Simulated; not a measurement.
**Al6N (charge −1): single-point calculation**

- system: Al6N, charge −1
- method: RHF/def2-TZVPD

The geometry comes from this level: PBE0-D4/def2-SVPD.

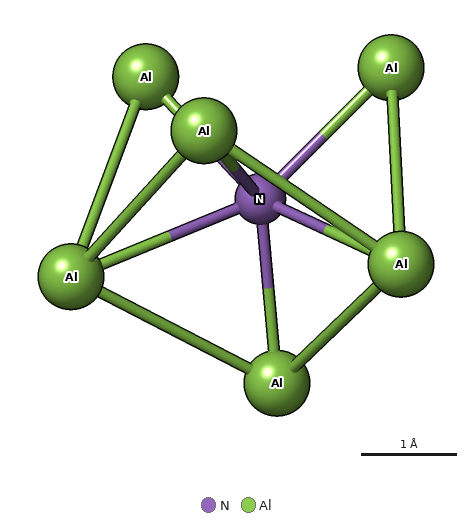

The structure as given in the input (ball-and-stick view, seen at a tilt). Sticks mark near contacts. Bond lengths as drawn: Al–Al 2.56 to 2.64 Å and Al–N 1.95 to 2.25 Å.

The input
```yaml
crystal:
  periodic: [false, false, false]
  atoms:
    - {symbol: N, position_ang: [0.093222, -0.389696, 0.091521]}
    - {symbol: Al, position_ang: [1.624490, 1.185774, 0.428801]}
    - {symbol: Al, position_ang: [-0.887896, 1.626864, 0.197283]}
    - {symbol: Al, position_ang: [1.459310, -0.757568, -1.294583]}
    - {symbol: Al, position_ang: [-0.958443, 0.049644, -1.819484]}
    - {symbol: Al, position_ang: [0.293461, -0.434501, 2.034751]}
    - {symbol: Al, position_ang: [-1.624155, -1.280517, 0.361711]}
basis:
  gaussian: {orbitals: def2-TZVPD, initial_orbitals: start.molden}
total_charge: -1
hamiltonian: {xc: hf}
scf: {omitted_lower_state_checks: [starts]}
output: {orbitals: {seedname: orbitals}}
```

Command:
```bash
dft run in.yaml --threads 4 --pin off --events-out ev --progress --plain --max-ram 4787MiB
```

Log
```
Functional definition: HF
  name "HF"
  cite "Fock, Z. Phys. 61, 126 (1930) doi:10.1007/BF01340294"
  parent pbe
  exchange = exact_x
  correlation = 0
these checks for a lower state are left out or cut short: starts
2199 factors; their error is unknown
mean field evaluation 1: about -40979.6237 eV, gradient 4.1e1 eV
mean field evaluation 2: about -40980.6792 eV, gradient 1.4e0 eV
mean field evaluation 4: about -40981.0272 eV, gradient 2.2e-1 eV
mean field -40981.02730718 eV, -1506.0249756009 hartree, gradient 2.3e-5 eV, S^2 0.000000; 0 other end points of the search recorded, 0 dependent functions left out
reference -40981.02730718 eV, -1506.0249756009 hartree; 43, 43 occupied and 252, 252 virtual orbitals, 2199 factors
Total energy: -40981.02730718 eV, -1506.0249756009 hartree
Checks for a lower state left out: starts
```

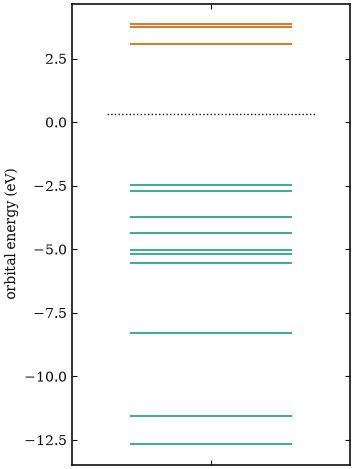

Orbital energies near the frontier; the dotted line parts filled from empty levels, and levels within 0.02 eV of each other stand side by side. Highest filled −2.46 eV, lowest empty 3.06 eV, 5.52 eV apart.

Summary

| quantity | value |
| --- | --- |
| outcome | converged |
| total energy | −40981.0273 eV |
| SCF solution under orbital rotations | stable |
| HOMO | −2.46 eV |
| LUMO | 3.06 eV |
| hardware | 4 threads of Arm Neoverse V2, 23 GiB of memory available, shared host |
| wall time | 7 s (CPU time 26 s) |
| peak memory | 1.4 GiB |
